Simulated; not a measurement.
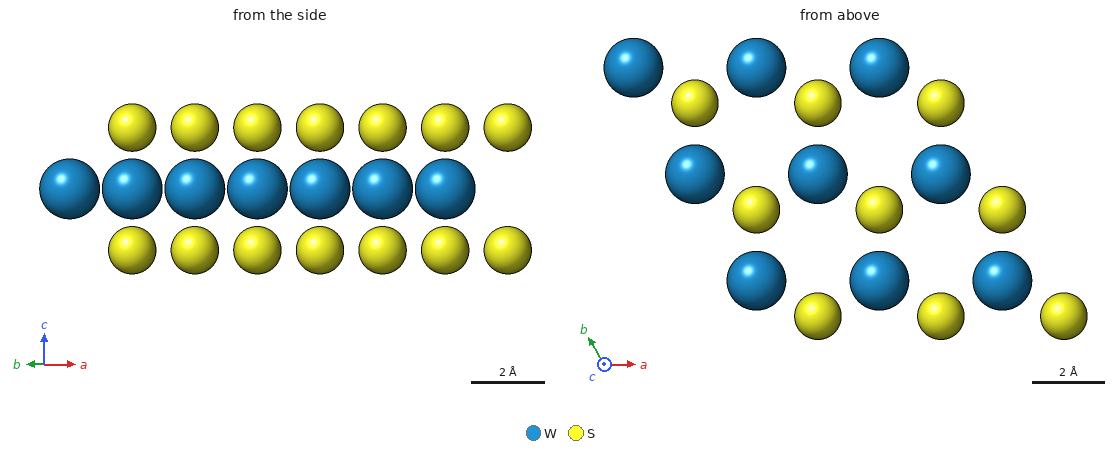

A spheres-only picture of a periodic sheet, seen from the side and from above. The surface normal points up in side views; the vacuum is left out. 3×3 cells are drawn in the plane, with atoms at the edges repeated.

The cell holds 1 W, 2 S.

### What do the upper and lower surfaces expose?

The top face ends in S, the bottom face in S. The two faces are alike.

### Read the thickness off the scale bar.

About 3.4 Å from the lowest to the highest atom.

### Count the planes and say what each contains, starting at the top.

Three planes: S / W / S.

It goes back to a structure listed in the Materials Project. The cell was then strained or its atoms displaced on purpose. It went into a calculation with the program.

At this level of theory the run's own cell isn't at rest (stretched, at -8 GPa and forces up to 3.0 eV/Å), so its distances can differ from those at equilibrium, the more so the softer the solid.

The r2SCAN single point behind this (3 atoms in its input) took 63 s of wall time on one thread of AMD EPYC (Zen 3), with a peak memory of 0.8 GiB. The host was shared with other jobs. The program was a development build.
